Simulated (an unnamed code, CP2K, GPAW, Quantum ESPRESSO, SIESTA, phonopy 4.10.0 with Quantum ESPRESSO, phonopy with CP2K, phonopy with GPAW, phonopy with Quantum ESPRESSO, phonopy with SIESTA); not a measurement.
The system is GaAs, space group F-43m.

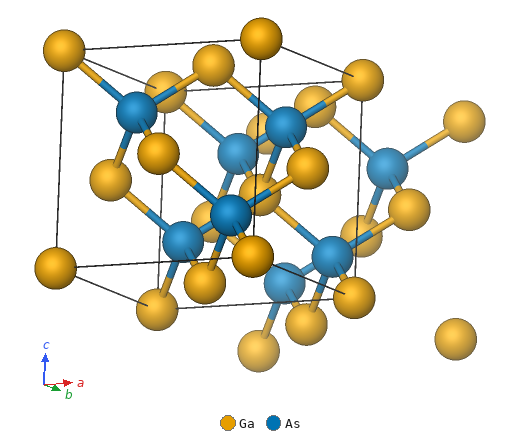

The structure (gallium orange, arsenic blue). Bonds to atoms that aren't drawn are left out. 1×2×1 conventional cells are drawn. Some periodic images of atoms are drawn too.

```
Ga As
1.0
    -2.80116    0.00000    2.80116
     0.00000    2.80116    2.80116
    -2.80116    2.80116    0.00000
Ga As
1 1
Direct
  0.00000 0.00000 0.00000
  0.25000 0.25000 0.25000
```

Method: DFT LDA, scalar-relativistic, plane waves, JTH PAW pseudopotentials (phonopy 4.10.0 with Quantum ESPRESSO 7.5). Settings: X LDA, P JTH PAW, cutoff 50 Ry, smearing width 0.002 Ry, 10×10×10 k-mesh, own relaxed cell on, 1×1×1 supercell, displacement 0.01 Å, n displaced cells 2.

No LO-TO term; unit eigenvectors of the mass-weighted matrix.

Q: What does the calculation give for the vibrational modes at Γ?

2 atoms give 6 modes, of which three are translations at zero and 3 are optical. In the optical mode the centre of mass rests, so Ga takes the share M(As)/(M(Ga) + M(As)) = 52 % of the kinetic energy. The highest mode in this list at Γ, 269.0 cm⁻¹, has its largest share on Ga (52 % of the kinetic energy).

Modes at Γ, with each element's share of the kinetic energy:

| mode | frequency (cm⁻¹) | symmetry | Ga % | As % |
| --- | --- | --- | --- | --- |
| 1 | 0.0 | T2 | 48 | 52 |
| 2 | 0.0 | T2 | 48 | 52 |
| 3 | 0.0 | T2 | 48 | 52 |
| 4 | 269.0 | T2 | 52 | 48 |
| 5 | 269.0 | T2 | 52 | 48 |
| 6 | 269.0 | T2 | 52 | 48 |

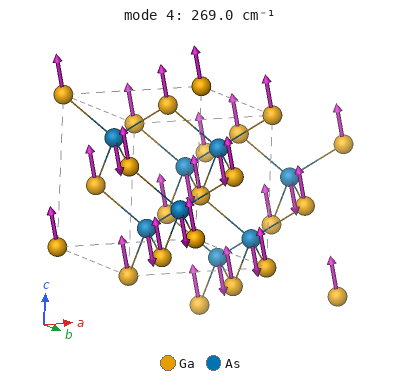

Displacement patterns of mode 4 at Γ; arrows are exaggerated.

The run (Quantum ESPRESSO, forces on displaced supercells, LDA, GaAs, 2 atoms, k-mesh 10×10×10, supercell 1×1×1) took 34 s on 4 threads of AMD EPYC 9B45 (Zen 5), shared host.

[Host names and launcher messages were left out of these logs when they were recorded.]

[Logs are printed without paths, hosts, clocks, repeated set-up lines and the standing remarks that a program may print on its own settings, such as how far it seeks lower states.]

[Hosts, paths, dates, database ids (printed as entryN), source tags and the programs' standing remarks are cut or masked in the printed files.]
